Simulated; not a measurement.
# V_F(1) in YF₃: formation energy and charge states

An F vacancy (V_F(1)) in YF₃ (Pnma), in a supercell of 64 atoms. The energies are PBEsol results of an electronic-structure code. The number in brackets tells inequivalent sites apart, in the order of the run's input. Zero on the horizontal axis is the valence edge.

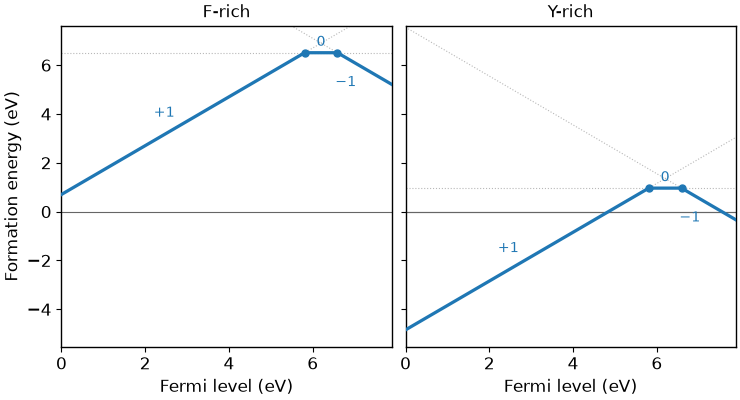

As the Fermi level rises through the gap, the lowest state goes +1 → 0 → −1. The transition levels are ε(+1/0) = 5.81 eV and ε(0/−1) = 6.59 eV, counted from the valence edge. Going from F-rich to Y-rich conditions lowers all formation energies by 5.55 eV and leaves the transition levels where they are. Dotted lines continue the other charge states. Under Y-rich conditions the energy falls below zero for some positions of the Fermi level, where the crystal would take up the defect by itself. Each limit is set by that element alone; where another compound of these elements is stable, the true range is narrower. Charge states from +1 to −1 were run. Charged states carry corrections for the periodic images and the potential's zero, of up to 0.24 eV. The gap of 7.89 eV is that of PBEsol, which is as a rule too small; with a hybrid functional levels can move by an eV or more too.

Values given without a source come from calculations.

Wall times in the study that this comes from, which may hold more runs than are used here, all on 4 threads of Arm Neoverse V2, shared host:

| run | level | formula | atoms | charge | k-mesh | cutoff | runs | wall time |
| --- | --- | --- | --- | --- | --- | --- | --- | --- |
| relaxation of atoms | PBEsol | Y16F47 | 63 | -1 | 1×1×1 | 420 eV | 1 | 64 s |
| relaxation of atoms | PBEsol, spin-polarised | Y16F47 | 63 | 0 | 1×1×1 | 420 eV | 1 | 83 s |
| relaxation of atoms | PBEsol | Y16F47 | 63 | +1 | 1×1×1 | 420 eV | 1 | 44 s |
| relaxation of atoms | PBEsol | YF3 | 32 | 0 | 1×1×2 | 420 eV | 1 | 4.8 s |
| SCF and bands | PBEsol | YF3 | 16 | 0 | 5×4×6 | 420 eV | 2 | 40 to 41 s each |
| SCF, from a saved state | PBEsol | Y16F47 | 63 | -1 | 2×2×2 | 420 eV | 1 | 53 s |
| SCF, from a saved state | PBEsol, spin-polarised | Y16F47 | 63 | 0 | 2×2×2 | 420 eV | 2 | 2.8 min each |
| SCF and fields at the nuclei, from a saved state | PBEsol, spin-polarised | Y16F47 | 63 | 0 | 2×2×2 | 420 eV | 1 | 1.8 min |
| SCF, from a saved state | PBEsol | Y16F47 | 63 | +1 | 2×2×2 | 420 eV | 1 | 50 s |
| SCF | PBEsol | YF3 | 32 | 0 | 2×2×4 | 420 eV | 1 | 6.9 s |
| place-levels (post-processing) | PBEsol | Y16F47 | 63 | 0 | – | – | 1 | 0.25 s |

Each time is that of one step. Some steps read the files of earlier runs, which need not all be listed here.
